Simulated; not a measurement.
## Single-point calculation of Ca2AsI

System: Ca2AsI (R-3m, 4 atoms in the cell).
Method: DFT LDA, scalar-relativistic, plane waves, PAW, no spin polarisation.

The structure derives from an entry of the Crystallography Open Database. It belongs to a series of runs on one base structure; here: strain +0.025 along x and y, +0.025 along z, atoms carried along.

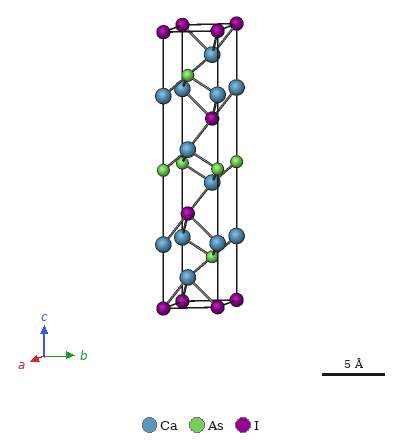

Figure 1. The input geometry (ball-and-stick view of the cell 3 times as large as that of the calculation, set on its symmetry axes, seen slightly off an axis). An atom can appear more than once, as a periodic image.

### Key numbers

- outcome: converged
- space group (tolerance 0.01 Å): R-3m (166)
- electrons treated: 52
- free energy: −15680.3138 eV
- Fermi energy: 6.675 eV
- gap on the k-point mesh: 1.53 eV
- pressure: −4.85 GPa
- largest force (length of the vector): 0.329 eV/Å
- hardware: 1 thread of Arm Neoverse V1, 24 GiB of memory available, shared host
- wall time: 14 s
- peak memory: 0.42 GiB

### The input
```yaml
crystal:
  lattice:
    - [2.2534616788, 1.3010367069, 7.61575]
    - [-2.2534616788, 1.3010367069, 7.61575]
    - [0.0, -2.6020734137, 7.61575]
  atoms:
    - { symbol: Ca, position: [0.2313, 0.2313, 0.2313] }
    - { symbol: Ca, position: [0.7687, 0.7687, 0.7687] }
    - { symbol: As, position: [0.5, 0.5, 0.5] }
    - { symbol: I, position: [0.0, 0.0, 0.0] }
basis:
  ecutwfc: 420
kpoints:
  mp_grid: { grid: [6, 6, 6] }
hamiltonian:
  xc: lda
scf:
  occupations: { method: gaussian, width: 0.05 }
output:
  forces: true
  stress: true
  eigenvalues: true
  write_density: true
  write_potential: true
  elf: true
  volumetric_format: npy
```

Command:
```bash
dft run input.yaml --threads 1 --pin off --max-ram 2560MiB --backend cpu --events-out ev --progress --plain --runs-dir out
```

### What the program printed
```
basis.fft_grid_basis auto: the FFT boxes are laid along the combinations [[1, -1, 0], [0, 1, 0], [0, -1, 1]] of the cell's own vectors, 4.507, 8.048 and 4.507 Å long. The dense box has 32×54×32 points. Along the cell's own vectors, as sized, it would have 54×54×54, 2.85 times as many. Of the 12 symmetry operations that the crystal satisfies within crystal.symmetry.tolerance (time reversal apart; of a slab, those that keep its plane) the dense box along the cell's own vectors carries 12, and the one as laid loses 8 of those. basis.fft_grid_basis: typed keeps the cell's own vectors: state it where this run's energies or levels are differenced outside the engine with another run's, or held beside a run that keeps those vectors. Those combinations have planes normal to reciprocal vector 3, as the cell's own vectors have. Each planar average written beside output.write_density, output.write_potential has a row for each plane of the box: 32. The volumetric files lie along those combinations, not along the cell's own vectors: a cube or XSF file states them, and fields.json those of NumPy files.
Engine: dft, aarch64-unknown-linux-gnu
Pseudopotentials: kind: paw
Pseudopotential: Ca, paw, valence charge 10, recommended cutoff 420 eV (normal), Ca.paw
Pseudopotential: As, paw, valence charge 15, recommended cutoff 420 eV (normal), As.paw
Pseudopotential: I, paw, valence charge 17, recommended cutoff 420 eV (normal), I.paw
Functional definition: SPW92
  exchange = slater_x
  correlation = pw_c
Crystal: 4 atoms, lattice volume = 133.969 Å³
Basis set: ecut = 420 eV, 2605 PW (Γ), FFT grids on a1−a2, a2, −a2+a3
Bands: 32, of which v1, the nominal top of the filled ones, is band 26 counted from 1 (25 counted from 0)
Symmetry: 12 space group operations
Space group: R-3m (ITA 166), of the structure as read, at distance tolerance 5.1e-5 Å
k-points: 32 of 216
Non-local potential: Ca, projectors of the file, l = 0: 3, l = 1: 2, l = 2: 2
Non-local potential: As, projectors of the file, l = 0: 2, l = 1: 2, l = 2: 3, l = 3: 1
Non-local potential: I, projectors of the file, l = 0: 2, l = 1: 2, l = 2: 2, l = 3: 2
PAW form: soft (Blöchl's): semilocal exchange-correlation on the pseudo side does not see the compensation charge
PAW frozen core: Ca, regenerated for the run's functional, and the local potential with it (the file was generated under x = pbe(κ = 0.804, μ = 0.2195149727645171), c = pbe(β = 0.06672455060314922))
PAW frozen core: As, regenerated for the run's functional, and the local potential with it (the file was generated under x = pbe(κ = 0.804, μ = 0.2195149727645171), c = pbe(β = 0.06672455060314922))
PAW frozen core: I, regenerated for the run's functional, and the local potential with it (the file was generated under x = pbe(κ = 0.804, μ = 0.2195149727645171), c = pbe(β = 0.06672455060314922))
PAW one-centre angular grid: Ca, 110 points (default); XC on 64 Gauss nodes
PAW one-centre angular grid: As, 590 points (default); XC on 64 Gauss nodes
PAW one-centre angular grid: I, 590 points (default); XC on 64 Gauss nodes
Initial density: superposition of atomic densities (neutral atoms: chi_scale 0, normalization atom), corrected by the library's trained network
Initial wavefunctions: pseudopotential atomic-orbital guess
Functional: x = slater, c = lda
SCF iter   1: F=—  HF=-15680.316384 eV  |F-HF|=—  |Δ(HF+E_count)|=         —  Δρ=4.22e-3  dr2=1.24e-2  ethr=1.77e-3  ⟨swp⟩=10.3  Hψ=6142  notcnv=0
preconditioner: auto → Resta (q_TF=auto, 2.330 Å⁻¹)  ε∞=4.6  [insulator: Δε(μ)=1.524 eV  Ē_g=6.284 eV  σ=0.050 eV  W_gap=1.00  n_scr=28 (ndim 8)  ℏωp=12.0 eV  f_vac=0.015  D(μ)=0.00/eV (n_scr^D=0)  ε∞_Penn≈4.6]
SCF iter   2: F=—  HF=-15680.314340 eV  |F-HF|=—  |Δ(HF+E_count)|=   2.04e-3  Δρ=2.39e-3  dr2=4.64e-3  ethr=2.39e-5  ⟨swp⟩=2.2  Hψ=1568  notcnv=0  defer=50
SCF iter   3: F=—  HF=-15680.313888 eV  |F-HF|=—  |Δ(HF+E_count)|=   4.52e-4  Δρ=3.76e-4  dr2=1.73e-4  ethr=8.92e-6  ⟨swp⟩=3.0  Hψ=1933  notcnv=0  defer=50
SCF iter   4: F=—  HF=-15680.313816 eV  |F-HF|=—  |Δ(HF+E_count)|=   7.23e-5  Δρ=1.29e-4  dr2=1.97e-5  ethr=3.32e-7  ⟨swp⟩=2.0  Hψ=1803  notcnv=0  defer=50
SCF iter   5: F=—  HF=-15680.313819 eV  |F-HF|=—  |Δ(HF+E_count)|=   2.87e-6  Δρ=4.07e-5  dr2=4.13e-6  ethr=3.79e-8  ⟨swp⟩=2.0  Hψ=1803  notcnv=0  defer=50
SCF iter   6: F=—  HF=-15680.313818 eV  |F-HF|=—  |Δ(HF+E_count)|=   9.29e-7  Δρ=1.83e-5  dr2=5.12e-7  ethr=7.94e-9  ⟨swp⟩=2.0  Hψ=1579  notcnv=0  defer=50
SCF iter   7: F=-15680.313818 eV  HF=-15680.313818 eV  |F-HF|=1.17e-8  |Δ(HF+E_count)|=   9.75e-8  Δρ=3.71e-6  dr2=4.42e-8  ethr=1.92e-10  ⟨swp⟩=15.2  Hψ=8066  notcnv=0
SCF 1 converged in 7 iterations: F = -15680.313818 eV  dr2 = 4.42e-8
  greatest PAW one-centre occupation: 1.000 electrons in one spin orbital (limit 2), on the I atom at site 3 (counted from 0), in its partial waves of l = 2
SCF converged after 7 iterations
Free energy (F): -15680.313818 eV
Harris-Foulkes:  -15680.313818 eV  (|F-HF|=1.17e-8)
Internal energy: -15680.313818 eV  (E = F + TS)
E sigma→0 (E₀):  -15680.313818 eV
Fermi energy:    6.674602 eV
--- Per-component energies (eV) ---
  E_band       = -968.974432
  E_kinetic    = 845.518771
  E_local      = -5677.035231  (includes V_loc(G=0)·N_el)
  E_nonlocal   = -617.065908
  E_hartree    = 2676.434656
  E_xc         = -475.938608
  E_vxc        = -547.306412  (∫ρ·V_xc dr)
  E_paw        = -8046.743918  (= ΣΔE_a)
  E_vpaw       = -325.957639  (= ΣTr[D̂ρ^β])
  E_aug_tail   = 0.000063  (compensation charges beyond the density's cutoff)
  E_ewald      = -4388.906420
  E_core_change = 3.422777  (= ΣΔE_core)
  E_smearing   = -0.000000  (= −TS)
  E_closure    = 0.000000  (closes the sum)
  Σ components = -15680.313818   (vs F -15680.313818, Δ=0.00e0)
--- Forces (eV/Å), atoms counted from 1 ---
  atom   1  Ca    -0.00000000    -0.00000000    -0.32936600
  atom   2  Ca     0.00000000     0.00000000     0.32936600
  atom   3  As     0.00000000     0.00000000     0.00000000
  atom   4  I      0.00000000    -0.00000000    -0.00000000
  max |Σ_I F_I| component: 2.31e-18 eV/Å
--- Stress (GPa, compression-positive) ---
       -5.069693       0.000000      -0.000000
        0.000000      -5.069693       0.000000
       -0.000000       0.000000      -4.405971
  P = ⅓ Tr σ = -4.8485 GPa (-48.485 kbar)
--- Band table (eV; the first three rows and the last of 32) ---
  k-point 0: bands = ["-39.4289", "-39.4286", "-39.4286", "-39.4184", "-39.4184", "-34.4239", "-34.4169", "-27.5399", "-27.5399", "-27.5349", "-27.5284", "-27.5284", "-15.7404", "-15.6714", "-15.6409", "-15.6409", "-15.6284", "-15.6284", "-7.3452", "-2.9925", "1.9132", "3.5118", "3.5118", "5.4030", "5.9077", "5.9077", "7.5430", "8.7466", "8.7466", "8.8562", "9.3547", "9.3547"]
  k-point 1: bands = ["-39.4289", "-39.4286", "-39.4286", "-39.4184", "-39.4183", "-34.4231", "-34.4170", "-27.5399", "-27.5398", "-27.5349", "-27.5284", "-27.5283", "-15.7356", "-15.6771", "-15.6463", "-15.6448", "-15.6349", "-15.6281", "-7.2931", "-2.9179", "2.0703", "2.9815", "3.4108", "5.1539", "5.3502", "5.8141", "8.2764", "8.5606", "9.1122", "9.1397", "9.3620", "9.4413"]
  k-point 2: bands = ["-39.4288", "-39.4287", "-39.4286", "-39.4184", "-39.4182", "-34.4213", "-34.4174", "-27.5398", "-27.5396", "-27.5348", "-27.5284", "-27.5282", "-15.7246", "-15.6927", "-15.6560", "-15.6515", "-15.6464", "-15.6286", "-7.1859", "-2.7541", "2.1379", "2.3896", "3.2202", "4.3492", "5.2405", "5.6754", "8.1169", "8.7550", "9.1507", "9.6240", "9.6307", "9.8709"]
  k-point 31: bands = ["-39.4289", "-39.4286", "-39.4286", "-39.4184", "-39.4184", "-34.4238", "-34.4170", "-27.5399", "-27.5399", "-27.5349", "-27.5284", "-27.5284", "-15.7350", "-15.6770", "-15.6408", "-15.6408", "-15.6284", "-15.6284", "-7.3395", "-3.0331", "2.3129", "3.5405", "3.5405", "4.3835", "5.7738", "5.7738", "8.0748", "8.9869", "8.9869", "9.1336", "9.7208", "9.7208"]
```

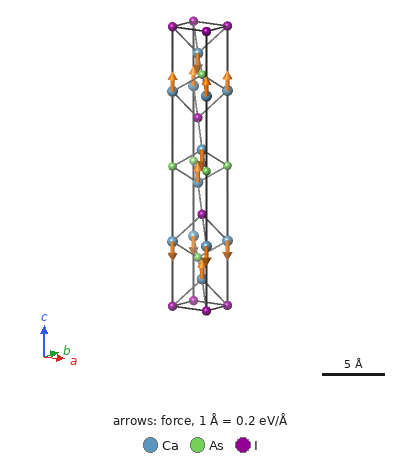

Figure 2. Forces on the atoms as orange arrows (ball-and-stick view of the cell 3 times as large as that of the calculation, set on its symmetry axes, seen slightly off an axis). The largest act on Ca1, Ca2 (0.33 eV/Å). Atoms are counted from 1 in the order of the input and aren't labelled in the picture. The geometry is not a stationary point of this energy.

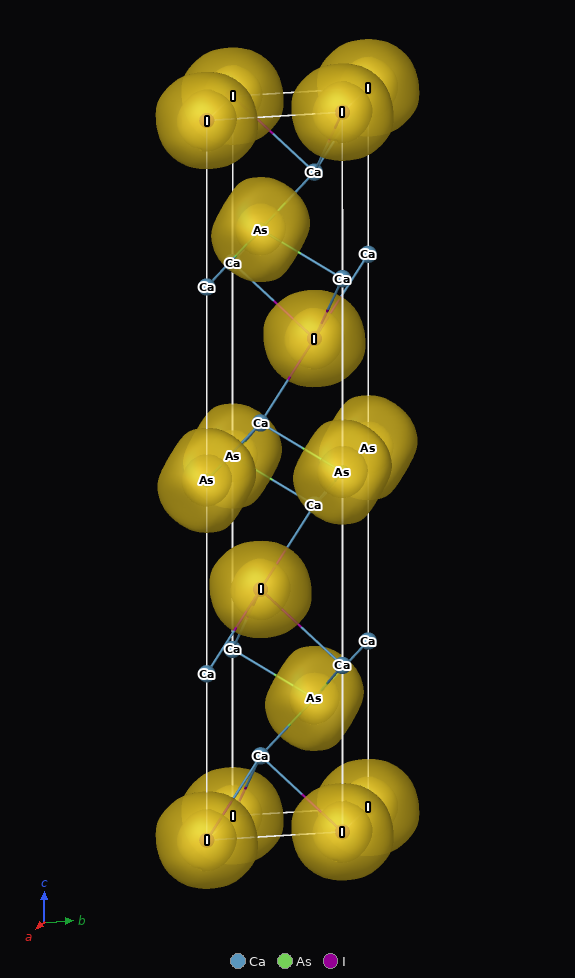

Figure 3. Isosurface of the ELF at 0.65 (yellow), seen slightly off an axis. Only the valence region is drawn (cores and ρ < 0.01 e/Å³ removed). Sticks mark near contacts. The outline is the cell set on symmetry axes. Profiles from the grid: Ca–As (2.99 Å): the ELF is about 0.45 at the midpoint, which marks ionic bonding with no shared pair. The fields are those of the smooth PAW valence density.

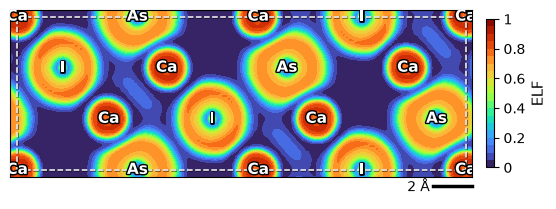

Figure 4. Electron localisation function on the (110) plane of the conventional cell. The section cuts through Ca, As and I sites. Ca–As (2.99 Å): the ELF is about 0.45 at the midpoint (two separate closed shells). The strong features right at Ca lie inside the PAW spheres (semicore, d or f shells) and say nothing about bonding.
